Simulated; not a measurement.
# Si₂ (triplet): from Hartree-Fock to the top rungs, cc-pVDZ, part 2 of 2

Gaussian basis; cc-pVDZ, core rule «outside noble gas», up to 10 orbitals frozen. Earlier steps stand in the parts before.

### Step 8. CCSDT(Q) on UHF

in.yaml reads:

```yaml
crystal:
  periodic: [false, false, false]
  atoms:
    - {symbol: Si, position_ang: [0.000000, 0.000000, 0.000000]}
    - {symbol: Si, position_ang: [0.000000, 0.000000, 2.286080]}
basis:
  gaussian: {orbitals: cc-pVDZ}
magnetization: {spin_polarized: true, initial_magnetization: 2}
correlation: {method: ccsdt_q, electrons: outside_noble_gas}
```

Run with:

```bash
$ dft run in.yaml --threads 1 --pin off --events-out ev --progress --plain --max-ram 2393MiB
```

Standard output, cut to the lines that bear on the results:

```text
Functional definition: HF
  name "HF"
  cite "Fock, Z. Phys. 61, 126 (1930) doi:10.1007/BF01340294"
  parent pbe
[...]
659 factors; integrals over basis functions are off by at most 1.3e-7 eV
[...]
mean field -15721.62792662 eV, -577.7591698012 hartree, gradient 4.0e-7 eV, S^2 2.014886; 20 other end points of the search recorded, 0 dependent functions left out
determinant -15721.62792662 eV, -577.7591698012 hartree, with singles and doubles -15726.00225796 eV, -577.9199235130 hartree
determinant -15721.27006216 eV, -577.7460185247 hartree, with singles and doubles -15725.75062299 eV, -577.9106760982 hartree
determinant -15720.97408570 eV, -577.7351415906 hartree, with singles and doubles -15725.80437905 eV, -577.9126515969 hartree
determinant -15720.20943790 eV, -577.7070413020 hartree, with singles and doubles -15723.95257096 eV, -577.8445989049 hartree
[...]
determinant -15721.62792662 eV, -577.7591698012 hartree, with singles and doubles -15726.00215394 eV, -577.9199196901 hartree
determinant -15721.27006216 eV, -577.7460185247 hartree, with singles and doubles -15725.77101276 eV, -577.9114254085 hartree
determinant -15720.97408570 eV, -577.7351415906 hartree, with singles and doubles -15725.80421949 eV, -577.9126457334 hartree
10 core orbitals not correlated: weight in the atoms' cores, before any rotation towards them, 1.000 or more for the frozen orbitals, at most 0.000 for the correlated occupied ones
reference -15721.62792662 eV, -577.7591698012 hartree; 5, 3 occupied and 21, 23 virtual orbitals, 659 factors
second order -3.48957802 eV of doubles, -0.00000000 eV of singles
cycle   1  -4.09312580 eV  change   -6.0e-1 eV  update   9.2e-2
[...]
cycle  16  -4.62221679 eV  change    2.4e-7 eV  update   2.9e-7
perturbative correction -0.01643950 eV, -0.0006041405 hartree
Total energy: -15726.26658291 eV, -577.9296372757 hartree
```

Run time: 7 s. Hardware: 1 thread of Arm Neoverse V2, shared host.

From the report: ⟨S²⟩ of the determinant 2.015 (pure triplet: 2.00); correlation -4.6387 eV; T1 0.019; largest double amplitude 0.12.

### Step 9. CISDTQ

in.yaml reads:

```yaml
crystal:
  periodic: [false, false, false]
  atoms:
    - {symbol: Si, position_ang: [0.000000, 0.000000, 0.000000]}
    - {symbol: Si, position_ang: [0.000000, 0.000000, 2.286080]}
basis:
  gaussian: {orbitals: cc-pVDZ}
magnetization: {spin_polarized: false, initial_magnetization: 2}
correlation: {active_space: {ras: {orbitals: [3, 2, 21], electrons: 8, max_holes: 4, max_particles: 4}, fixed_orbitals: true}}
```

The command is unchanged.

Standard output:

```text
Functional definition: HF
  name "HF"
  cite "Fock, Z. Phys. 61, 126 (1930) doi:10.1007/BF01340294"
  parent pbe
  exchange = exact_x
  correlation = 0
370 factors; integrals over basis functions are off by at most 9.7e-4 eV
mean field evaluation 1: about -15720.4840 eV, gradient 3.9e0 eV
mean field evaluation 2: about -15720.6176 eV, gradient 4.2e0 eV
mean field evaluation 4: about -15720.8242 eV, gradient 3.6e-1 eV
mean field evaluation 8: about -15720.8297 eV, gradient 5.4e-2 eV
mean field evaluation 16: about -15720.8912 eV, gradient 4.9e-1 eV
mean field evaluation 32: about -15720.6268 eV, gradient 4.5e0 eV
mean field evaluation 64: about -15721.5391 eV, gradient 1.2e-1 eV
mean field -15721.54001164 eV, -577.7559389852 hartree, gradient 1.6e-6 eV, S^2 2.000000; 9 other end points of the search recorded, 0 dependent functions left out
reference -15721.54001164 eV, -577.7559389852 hartree; 15, 13 occupied and 21, 23 virtual orbitals, 370 factors
state -15726.24362058 eV, -577.9287934257 hartree
Total energy: -15726.24362058 eV, -577.9287934257 hartree
```

Wall time 23 s (1 thread of Arm Neoverse V2, shared host).

From the report: 917,872 determinants.

### Step 10. CASSCF and MRCISD+Q, 8 electrons in 8 orbitals

in.yaml reads:

```yaml
crystal:
  periodic: [false, false, false]
  atoms:
    - {symbol: Si, position_ang: [0.000000, 0.000000, 0.000000]}
    - {symbol: Si, position_ang: [0.000000, 0.000000, 2.286080]}
basis:
  gaussian: {orbitals: cc-pVDZ}
magnetization: {spin_polarized: false, initial_magnetization: 2}
correlation: {method: fic_mrcisd_q, electrons: outside_noble_gas, active_space: {window: {electrons: 8, orbitals: 8}, shells: [{species: Si, l: s, shell: 3}, {species: Si, l: p, shell: 3}]}}
```

Same command.

Standard output, cut to the lines that bear on the results:

```text
Functional definition: HF
  name "HF"
  cite "Fock, Z. Phys. 61, 126 (1930) doi:10.1007/BF01340294"
  parent pbe
[...]
659 factors; integrals over basis functions are off by at most 1.3e-7 eV
[...]
mean field -15721.54005375 eV, -577.7559405326 hartree, gradient 1.7e-6 eV, S^2 2.000000; 9 other end points of the search recorded, 0 dependent functions left out
reference -15721.54005375 eV, -577.7559405326 hartree; 15, 13 occupied and 21, 23 virtual orbitals, 659 factors
state -15723.04729108 eV, -577.8113304831 hartree
contracted CI cycle   1: correlation 0.00000000 eV, 0.0000000000 hartree, residual 1.06e1 eV
contracted CI cycle   2: correlation -2.86055087 eV, -0.1051233053 hartree, residual 2.36e0 eV
contracted CI cycle   3: correlation -2.98496269 eV, -0.1096953554 hartree, residual 4.81e-1 eV
contracted CI cycle   4: correlation -2.99012645 eV, -0.1098851204 hartree, residual 1.04e-1 eV
contracted CI cycle   5: correlation -2.99037466 eV, -0.1098942417 hartree, residual 2.64e-2 eV
contracted CI cycle   6: correlation -2.99039085 eV, -0.1098948368 hartree, residual 6.07e-3 eV
contracted CI cycle   7: correlation -2.99039167 eV, -0.1098948668 hartree, residual 1.36e-3 eV
contracted CI cycle   8: correlation -2.99039171 eV, -0.1098948684 hartree, residual 3.03e-4 eV
state -15723.04729108 eV, -577.8113304831 hartree; corrected -15726.29360453 eV, -577.9306303018 hartree
Total energy: -15726.29360453 eV, -577.9306303018 hartree
Checks for a lower state left out: starts, orbital_swaps
```

Run time: 2.8 s. Hardware: 1 thread of Arm Neoverse V2, shared host.

From the report: 592 determinants; active occupations 1.98, 1.96, 1.95, 0.98, 0.98, 0.05, 0.05, 0.04.

### Step 11. CASSCF and NEVPT2, 8 electrons in 8 orbitals

in.yaml reads:

```yaml
crystal:
  periodic: [false, false, false]
  atoms:
    - {symbol: Si, position_ang: [0.000000, 0.000000, 0.000000]}
    - {symbol: Si, position_ang: [0.000000, 0.000000, 2.286080]}
basis:
  gaussian: {orbitals: cc-pVDZ}
magnetization: {spin_polarized: false, initial_magnetization: 2}
correlation: {method: sc_nevpt2, electrons: outside_noble_gas, active_space: {window: {electrons: 8, orbitals: 8}, shells: [{species: Si, l: s, shell: 3}, {species: Si, l: p, shell: 3}]}}
```

The command is unchanged.

Standard output, cut to the lines that bear on the results:

```text
Functional definition: HF
  name "HF"
  cite "Fock, Z. Phys. 61, 126 (1930) doi:10.1007/BF01340294"
  parent pbe
[...]
659 factors; integrals over basis functions are off by at most 1.3e-7 eV
[...]
mean field -15721.54005375 eV, -577.7559405326 hartree, gradient 1.7e-6 eV, S^2 2.000000; 9 other end points of the search recorded, 0 dependent functions left out
reference -15721.54005375 eV, -577.7559405326 hartree; 15, 13 occupied and 21, 23 virtual orbitals, 659 factors
state -15723.04729108 eV, -577.8113304831 hartree
state -15723.04729108 eV, -577.8113304831 hartree; corrected -15725.50584020 eV, -577.9016804965 hartree
Total energy: -15725.50584020 eV, -577.9016804965 hartree
Checks for a lower state left out: starts, orbital_swaps
```

It took 2.1 s on 1 thread of Arm Neoverse V2, shared host.

From the report: 592 determinants; active occupations 1.98, 1.96, 1.95, 0.98, 0.98, 0.05, 0.05, 0.04.

### Step 12. How many determinants matter

Natural occupations of the CASSCF valence state about the gap (report; correlated orbitals 1 to 8): 1.978, 1.956, 1.954, 0.984, 0.984, 0.052, 0.052, 0.041. The count of effectively unpaired electrons, Σ n²(2 − n)², is 2.04; a single determinant of this spin has 2.

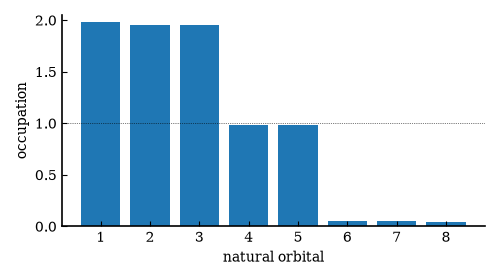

Natural occupations of the CASSCF valence state.

### Step 13. Misses and costs

The yardstick is UCCSDT(Q), where the cluster series has nearly closed. Rows without a time come out of other runs: HF, MP2 and CCSD of CCSD(T), CCSDT of CCSDT(Q), CASSCF and MRCISD of the multireference runs.

Differences are taken before rounding.

```
          method  energy from the lowest RHF (meV)  from UCCSDT(Q) (meV)   time
             RHF                               0.0               +4726.6       
             UHF                             -87.9               +4638.7       
            RMP2                           -3594.7               +1131.9       
            UMP2                           -3577.4               +1149.1       
            CISD                           -4155.8                +570.7  1.2 s
           RCCSD                           -4458.2                +268.4       
           UCCSD                           -4462.1                +264.5       
        RCCSD(T)                           -4664.9                 +61.7  2.5 s
        UCCSD(T)                           -4664.5                 +62.1    3 s
         BCCD(T)                           -4665.0                 +61.6  2.3 s
          RCCSDT                           -4709.8                 +16.8       
          UCCSDT                           -4710.1                 +16.4       
          CISDTQ                           -4703.6                 +23.0   23 s
       RCCSDT(Q)                           -4726.2                  +0.4    6 s
       UCCSDT(Q)                           -4726.6                     0    7 s
  CASSCF valence                           -1507.3               +3219.3       
  NEVPT2 valence                           -3965.8                +760.7  2.1 s
  MRCISD valence                           -4497.7                +228.9       
MRCISD+Q valence                           -4753.6                 -27.0  2.8 s
```

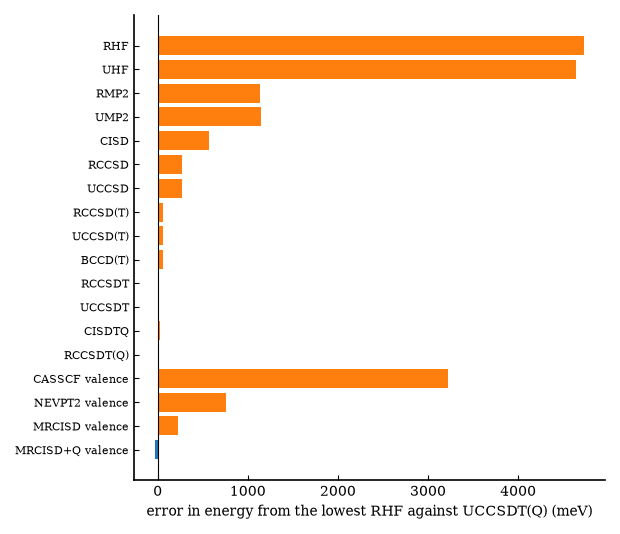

Deviations from UCCSDT(Q), method by method.

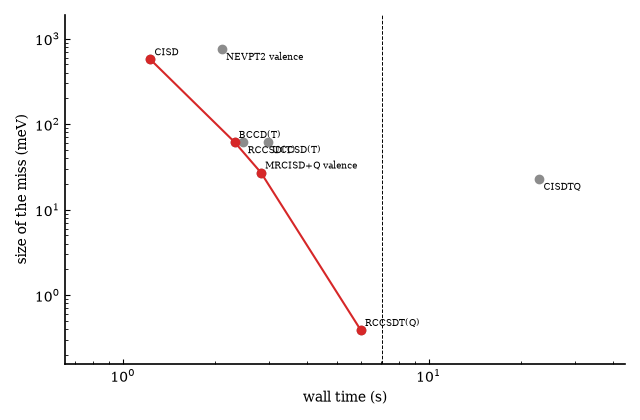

Accuracy for the time spent; red marks the levels that beat every quicker one drawn (of those quicker than the yardstick), and the dashed line is the time of UCCSDT(Q). Times are from a shared host.

### Step 14. What came out

This closing draws on all 2 parts.

| quantity | value |
| --- | --- |
| UCCSDT(Q) below the RHF energy | -4.7266 eV |
| RMP2 from UCCSDT(Q) | +1131.9 meV |
| UMP2 from UCCSDT(Q) | +1149.1 meV |
| RCCSD from UCCSDT(Q) | +268.4 meV |
| RCCSD(T) from UCCSDT(Q) | +61.7 meV |
| UCCSD(T) from UCCSDT(Q) | +62.1 meV |
| RCCSDT(Q) from UCCSDT(Q) | +0.4 meV |
| NEVPT2 valence from UCCSDT(Q) | +760.7 meV |
| MRCISD+Q valence from UCCSDT(Q) | -27.0 meV |
| levels within 1 kcal/mol (43 meV) | RCCSDT, UCCSDT, CISDTQ, RCCSDT(Q), MRCISD+Q valence |
| T1 diagnostic | 0.020 |
| effectively unpaired electrons | 2.04 |

RCCSD(T) lands +61.7 meV from the yardstick (1.3 % of the correlation energy). One determinant dominates. Of the multireference levels listed MRCISD+Q valence comes nearest in total energy (-27.0 meV), which doesn't show that its space is the better one. These misses are within one basis, not against nature; the frozen cores of restricted and unrestricted runs differ, which can shift their rows.

RCCSDT(Q) reaches 0.4 meV from the reference in 6 s, where UCCSDT(Q) took 7 s; the quickest level in the cost chart, CISD, takes 1.2 s and misses by 570.7 meV.
